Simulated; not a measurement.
# ZnGa2S4: complex band structure, part 2 of 2

Aim: the decay constants that govern tunnelling through ZnGa2S4.

PBE DFT, plane waves, PAW files (the session's first sound run).

So far, gap on path (eV): step 2 (band edges) 2.00.

## Step 5: Complex bands, plane (110), k-mesh 6×6×6

Level of this step: PBE DFT, plane waves, PAW files; complex bands by layer matching along the plane's normal.

The same for the (110) plane, at (0, 0) and (0.5, 0), to see how the decay depends on direction.

input.yaml reads:

```yaml
crystal:
  lattice:
    - [6.5191121674, 0.0, 0.0]
    - [2.3798514671, 6.0691952058, 0.0]
    - [2.0696303502, -3.0345976029, 3.6731665355]
  atoms:
    - { symbol: Zn, position: [0.5, 0.5, 0.0] }
    - { symbol: Ga, position: [0.25, 0.25, 0.5] }
    - { symbol: Ga, position: [0.75, 0.75, 0.5] }
    - { symbol: S, position: [0.63828911, 0.1163111, 0.47802199] }
    - { symbol: S, position: [0.36171089, 0.8836889, 0.0] }
    - { symbol: S, position: [0.1163111, 0.63828911, 0.52197801] }
    - { symbol: S, position: [0.8836889, 0.36171089, 0.0] }
kpoints:
  mp_grid: { grid: [6, 6, 6] }
scf:
  occupations: { method: fixed }
hamiltonian:
  xc: pbe
output:
  eigenvalues: true
  transmission:
    leads: [[0, 0]]
    kpoints: [[0.0, 0.0], [0.5, 0.0]]
    e_range: [-1.0, 3.0]
    de: 0.08
```

Command:

```bash
dft run input.yaml --threads 2 --pin off --max-ram 4096MiB --backend cpu --events-out ev --progress --plain --runs-dir out
```

Numbers of over 12 decimals in the logs are rounded to 6 here.

The program printed:

```text
[...]
Crystal: 7 atoms, lattice volume = 145.332 Å³
Basis set: ecut = 420 eV, 2841 PW (Γ)
Bands: 38, of which v1, the nominal top of the filled ones, is band 31 counted from 1 (30 counted from 0)
Symmetry: 8 space group operations
[...]
k-points: 30 of 216 (time reversal used)
[...]
SCF iter   1: F=—  HF=-14498.399732 eV  |F-HF|=—  |Δ(HF+E_count)|=         —  Δρ=6.81e-4  dr2=4.56e-4  ethr=1.77e-3  ⟨swp⟩=4.7  Hψ=3930  notcnv=0  defer=138
[...]
SCF iter   7: F=-14498.400825 eV  HF=-14498.400825 eV  |F-HF|=5.81e-8  |Δ(HF+E_count)|=   9.57e-8  Δρ=3.82e-6  dr2=2.76e-8  ethr=1.61e-10  ⟨swp⟩=9.1  Hψ=4235  notcnv=0
SCF 1 converged in 7 iterations: F = -14498.400825 eV  dr2 = 2.76e-8
[...]
transmission: 5 of 10 steps passed
transmission: 10 of 10 steps passed
SCF converged after 7 iterations
Free energy (F): -14498.400825 eV
[...]
Internal energy: -14498.400825 eV  (E = F + TS)
E sigma→0 (E₀):  -14498.400825 eV
Fermi energy:    5.542709 eV
[...]
--- Band table (eV; the first three rows and the last of 30) ---
  k-point 0: bands = [... 27 lower, 3.2309, 5.3156, 5.5427, 5.5427, 7.5472, 8.5665, 9.7535, 10.2804, ... 3 higher]
  k-point 1: bands = [... 27 lower, 3.8357, 4.5391, 4.9565, 5.5164, 8.2694, 9.4436, 9.9013, 10.3618, ... 3 higher]
  k-point 2: bands = [... 27 lower, 3.9421, 4.5771, 4.6325, 5.4073, 8.8657, 8.8774, 9.9364, 11.0402, ... 3 higher]
  k-point 29: bands = [... 27 lower, 3.5797, 3.9996, 4.8656, 4.8656, 8.3493, 8.7287, 8.7287, 9.0035, ... 3 higher]
--- Transmission ---
  basis      : 341 plane waves across, 5 finite elements along
  points     : 2, as listed
[...]
crystal 0  : Zn1S4Ga2, at the sites [0, 0], period 3.6732 Å: whole cells are its period
[...]
channels       : 0.000000e0 a spin
[...]
slowest decay  : 0.1570 /Å at (0.0000, 0.0000)
```

Elapsed: 3.4 min, on 2 threads of Arm Neoverse N1, shared host; peak memory 1.3 GiB; 6.1 min of CPU time.

This step gave:

```
free energy                                               : -14498.4008 eV
decay constant at the filling level, zone centre          : 0.157 Å⁻¹
decay constant at the filling level, slowest listed point : 0.157 Å⁻¹
```

K parallel (0, 0); values up to 1.5 1/Å, a degenerate pair printed once or twice; energies at which all values exceed this have no row. The Im kz of the slowest decaying states by energy, zero at the highest filled level on the SCF mesh:

```tsv
energy (eV)	decay 1 (Å⁻¹)	decay 2 (Å⁻¹)	decay 3 (Å⁻¹)	decay 4 (Å⁻¹)
-1.000	0.156	0.244	0.356	0.859
-0.520	0.179	0.260	0.291	0.332
-0.040	0.107	0.204	0.227	0.265
0.520	0.138	0.216	0.220	0.275
1.000	0.157	0.207	0.258	0.274
1.480	0.138	0.179	0.268	0.281
1.960	0.0477	0.126	0.251	0.290
2.520	0.195	0.285	0.476	0.561
3.000	0.0436	0.265	0.356	0.516
```

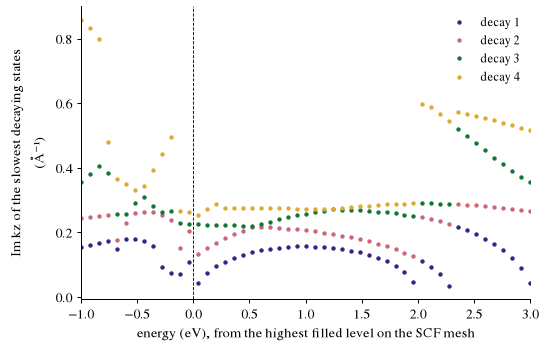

Im kz of the slowest decaying states against energy.

K parallel (0, 0). Table of Re kz of states that move upwards by energy, zero at the highest filled level on the SCF mesh:

```tsv
energy (eV)	channel 1 (Å⁻¹)	channel 2 (Å⁻¹)	channel 3 (Å⁻¹)	channel 4 (Å⁻¹)
-1.0000	-0.426	-0.284	0.544	0.550
-0.7600	-0.348	-0.232	0.610	0.767
-0.5200	-0.258	-0.181	0.677	-
-0.2800	-0.135	-0.101	0.764	-
-0.0400	-0.341	-0.0455	-	-
0.2800	-	-	-	-
0.5200	-	-	-	-
0.7600	-	-	-	-
1.0000	-	-	-	-
1.2400	-	-	-	-
1.4800	-	-	-	-
1.7200	-	-	-	-
1.9600	-	-	-	-
2.2800	0.136	-	-	-
2.5200	-0.744	0.211	-	-
2.7600	-0.687	0.298	-	-
3.0000	-0.637	0.404	-	-
```

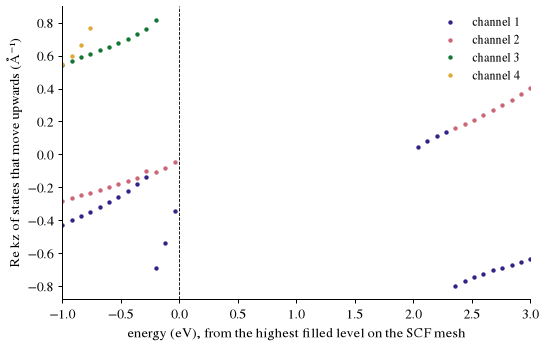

Re kz of states that move upwards against energy.

K parallel (0.5, 0); values up to 1.5 1/Å, a degenerate pair printed once or twice; energies at which all values exceed this have no row. The Im kz of the slowest decaying states by energy, zero at the highest filled level on the SCF mesh:

```tsv
energy (eV)	decay 1 (Å⁻¹)	decay 2 (Å⁻¹)	decay 3 (Å⁻¹)	decay 4 (Å⁻¹)
-1.0000	0.0266	0.240	0.546	1.07
-0.7600	0.242	0.363	0.557	1.02
-0.5200	0.143	0.241	0.423	0.563
-0.2800	0.294	0.462	0.566	0.888
-0.0400	0.137	0.278	0.465	0.525
0.2800	0.196	0.282	0.497	0.577
0.5200	0.219	0.286	0.503	0.573
0.7600	0.230	0.292	0.502	0.570
1.0000	0.234	0.299	0.497	0.565
1.2400	0.231	0.305	0.487	0.560
1.4800	0.224	0.309	0.473	0.553
1.7200	0.213	0.312	0.456	0.544
1.9600	0.199	0.312	0.434	0.533
2.2800	0.171	0.310	0.399	0.515
2.5200	0.141	0.305	0.366	0.499
2.7600	0.0959	0.299	0.325	0.481
3.0000	0.281	0.460	0.599	0.888
```

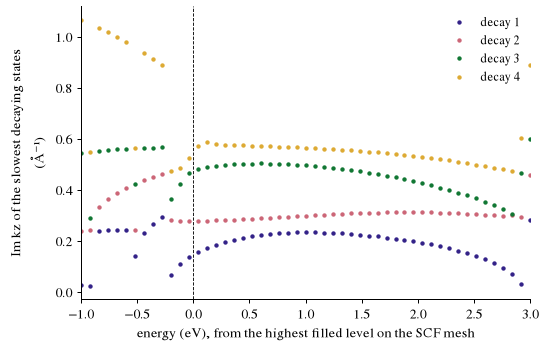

Im kz of the slowest decaying states against energy.

At the listed wavevectors the last open channel is at -0.04 eV and the next at +2.04 eV on the grid. At +1.00 eV, the grid energy nearest the filling level (the middle of the gap on the SCF mesh), the slowest state at the listed wavevectors decays with κ = 0.157 Å⁻¹, its amplitude falling by e over 6.4 Å; the first such run, plane (001), gave 0.177 Å⁻¹.

## Step 6: A check of the settings: output.transmission.temperature = 200.0

This step: PBE DFT, plane waves, PAW files; complex bands by layer matching along the plane's normal; changed: output.transmission.temperature = 200.0.

This run repeats an earlier one, its twin (the complex run, plane (001)), with one setting changed (output.transmission.temperature; files written aside). It is meant to test how the leads' temperature enters. Where the input is shown as a difference, that is against the step before, not the twin.

input.yaml reads:

```yaml
crystal:
  lattice:
    - [5.1946419314, 0.0, 0.0]
    - [0.0, 5.1946419314, 0.0]
    - [2.5973209657, 2.5973209657, 5.3857841633]
  atoms:
    - { symbol: Zn, position: [0.5, 0.5, 0.0] }
    - { symbol: Ga, position: [0.75, 0.25, 0.5] }
    - { symbol: Ga, position: [0.25, 0.75, 0.5] }
    - { symbol: S, position: [0.36171089, 0.36171089, 0.75460021] }
    - { symbol: S, position: [0.63828911, 0.1163111, 0.24539979] }
    - { symbol: S, position: [0.8836889, 0.8836889, 0.75460021] }
    - { symbol: S, position: [0.1163111, 0.63828911, 0.24539979] }
kpoints:
  mp_grid: { grid: [5, 5, 5] }
scf:
  occupations: { method: fixed }
hamiltonian:
  xc: pbe
output:
  eigenvalues: true
  transmission:
    leads: [[0, 0]]
    kpoints: [[0.0, 0.0], [0.5, 0.0]]
    e_range: [-1.0, 3.0]
    de: 0.08
    temperature: 200.0
```

The program printed:

```text
[...]
Crystal: 7 atoms, lattice volume = 145.332 Å³
Basis set: ecut = 420 eV, 2841 PW (Γ)
Bands: 38, of which v1, the nominal top of the filled ones, is band 31 counted from 1 (30 counted from 0)
Symmetry: 8 space group operations
[...]
k-points: 18 of 125 (time reversal used)
[...]
SCF iter   1: F=—  HF=-14498.399509 eV  |F-HF|=—  |Δ(HF+E_count)|=         —  Δρ=6.80e-4  dr2=4.52e-4  ethr=1.77e-3  ⟨swp⟩=4.8  Hψ=2353  notcnv=0  defer=81
[...]
SCF iter   7: F=-14498.400642 eV  HF=-14498.400642 eV  |F-HF|=5.53e-8  |Δ(HF+E_count)|=   1.01e-7  Δρ=3.78e-6  dr2=2.68e-8  ethr=1.61e-10  ⟨swp⟩=9.3  Hψ=2582  notcnv=0
SCF 1 converged in 7 iterations: F = -14498.400642 eV  dr2 = 2.68e-8
[...]
transmission: 7 of 14 steps passed
transmission: 14 of 14 steps passed
SCF converged after 7 iterations
Free energy (F): -14498.400642 eV
[...]
Internal energy: -14498.400642 eV  (E = F + TS)
E sigma→0 (E₀):  -14498.400642 eV
Fermi energy:    5.542770 eV
[...]
--- Band table (eV; the first three rows and the last of 18) ---
  k-point 0: bands = [... 27 lower, 3.2309, 5.3157, 5.5428, 5.5428, 7.5473, 8.5666, 9.7536, 10.2804, ... 3 higher]
  k-point 1: bands = [... 27 lower, 3.4354, 4.6229, 5.3306, 5.3306, 8.1420, 8.7696, 9.4379, 9.8400, ... 3 higher]
  k-point 2: bands = [... 27 lower, 3.6552, 3.9241, 4.9433, 4.9433, 8.4903, 8.8293, 8.8709, 8.8709, ... 3 higher]
  k-point 17: bands = [... 27 lower, 4.0619, 4.7234, 5.0466, 5.3448, 8.3157, 9.0394, 9.7604, 11.3397, ... 3 higher]
--- Transmission ---
  basis      : 241 plane waves across, 7 finite elements along
  points     : 2, as listed
[...]
crystal 0  : S4Zn1Ga2, at the sites [0, 0], period 5.3858 Å: whole cells are its period
[...]
channels       : 0.000000e0 a spin
[...]
slowest decay  : 0.1771 /Å at (0.0000, 0.0000)
```

Elapsed: 92 s, on 2 threads; peak memory 0.84 GiB.

Numbers from this step:

| Property | Result |
| --- | --- |
| free energy | -14498.4006 eV |
| decay constant at the filling level, zone centre | 0.1771 Å⁻¹ |
| decay constant at the filling level, slowest listed point | 0.1771 Å⁻¹ |

K parallel (0, 0); values up to 1.5 1/Å, a degenerate pair printed once or twice; energies at which all values exceed this have no row. The Im kz of the slowest decaying states by energy, zero at the highest filled level on the SCF mesh:

```tsv
energy (eV)	decay 1 (Å⁻¹)	decay 2 (Å⁻¹)	decay 3 (Å⁻¹)	decay 4 (Å⁻¹)
-1.0000	0.199	0.276	0.421	0.434
-0.7600	0.112	0.317	0.429	0.433
-0.5200	0.348	0.430	0.432	0.864
-0.2800	0.370	0.426	0.432	0.834
-0.0400	0.0986	0.387	0.419	0.430
0.2800	0.149	0.239	0.403	0.406
0.5200	0.167	0.311	0.395	0.411
0.7600	0.176	0.360	0.381	0.404
1.0000	0.177	0.365	0.391	0.396
1.2400	0.170	0.346	0.376	0.416
1.4800	0.153	0.324	0.359	0.413
1.7200	0.122	0.298	0.338	0.407
1.9600	0.0519	0.267	0.314	0.399
2.2800	0.215	0.276	0.385	0.417
2.5200	0.161	0.240	0.346	0.371
2.7600	0.0660	0.195	0.254	0.354
3.0000	0.0772	0.131	0.333	0.492
```

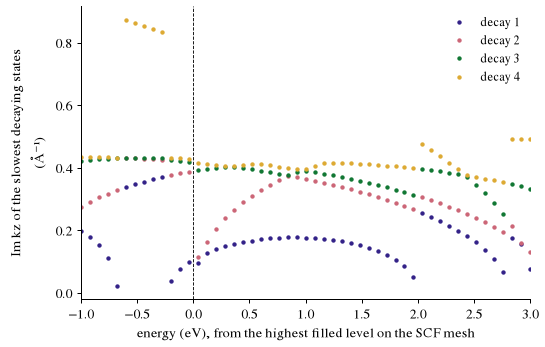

Im kz of the slowest decaying states, plotted against energy.

K parallel (0, 0). Table of Re kz of states that move upwards by energy, zero at the highest filled level on the SCF mesh:

```tsv
energy (eV)	channel 1 (Å⁻¹)	channel 2 (Å⁻¹)	channel 3 (Å⁻¹)
-1.00	-0.251	-	-
-0.76	-0.197	-	-
-0.52	-0.411	-0.411	-0.139
-0.28	-0.274	-0.274	-0.0556
-0.04	-0.0967	-0.0967	-
0.20	-	-	-
0.44	-	-	-
0.68	-	-	-
0.92	-	-	-
1.08	-	-	-
1.32	-	-	-
1.56	-	-	-
1.80	-	-	-
2.04	0.0476	-	-
2.28	0.143	-	-
2.52	0.211	-	-
2.76	0.279	-	-
3.00	-0.446	0.355	-
```

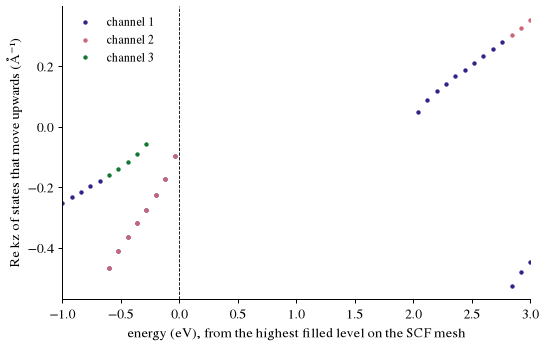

Re kz of states that move upwards against energy.

K parallel (0.5, 0); values up to 1.5 1/Å, a degenerate pair printed once or twice; energies at which all values exceed this have no row. The Im kz of the slowest decaying states by energy, zero at the highest filled level on the SCF mesh:

```tsv
energy (eV)	decay 1 (Å⁻¹)	decay 2 (Å⁻¹)	decay 3 (Å⁻¹)	decay 4 (Å⁻¹)
-1.0000	0.176	1.01	-	-
-0.7600	0.0430	0.248	0.976	1.47
-0.5200	0.222	0.295	0.940	1.45
-0.2800	0.294	0.328	0.905	1.42
-0.0400	0.343	0.352	0.870	1.39
0.2800	0.375	0.389	0.825	1.35
0.5200	0.386	0.414	0.794	1.33
0.7600	0.392	0.434	0.764	1.30
1.0000	0.395	0.448	0.736	1.27
1.2400	0.395	0.457	0.709	1.24
1.4800	0.391	0.463	0.684	1.21
1.7200	0.385	0.464	0.661	1.18
1.9600	0.377	0.462	0.638	1.15
2.2800	0.361	0.453	0.608	1.11
2.5200	0.345	0.442	0.586	1.08
2.7600	0.327	0.428	0.562	1.04
3.0000	0.303	0.410	0.538	1.01
```

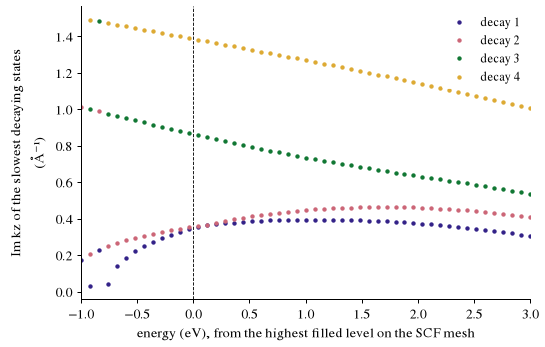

Im kz of the slowest decaying states against energy.

The temperature enters the conductance and not T(E) itself. No conductance was computed here for it to change.

## Step 7: Outcome

```json
{"band gap": "2.00 eV", "least decay constant at mid-gap, normal to (001)": "0.177 Å⁻¹", "least decay constant at mid-gap, normal to (110)": "0.157 Å⁻¹", "least decay constant on a mesh, normal to (001)": "0.177 Å⁻¹"}
```

**Reading.** With PBE, the slowest decay at the wavevectors tried is κ = 0.157 Å⁻¹, normal to (110). Through such a film the transmission near mid-gap falls as exp(−2κd), a factor of ten every 7.3 Å. The directions tried decay at nearly the same rate. A free electron under a barrier of half the gap would need a mass of 0.094 mₑ to decay at this rate. A semilocal functional narrows gaps, so real decay constants are likely larger.

[Logs are printed without paths, hosts, clocks, repeated set-up lines and the standing remarks that a program may print on its own settings, such as how far it seeks lower states.]

[Hosts, paths, dates, database ids (printed as entryN), source tags and the programs' standing remarks are cut or masked in the printed files.]
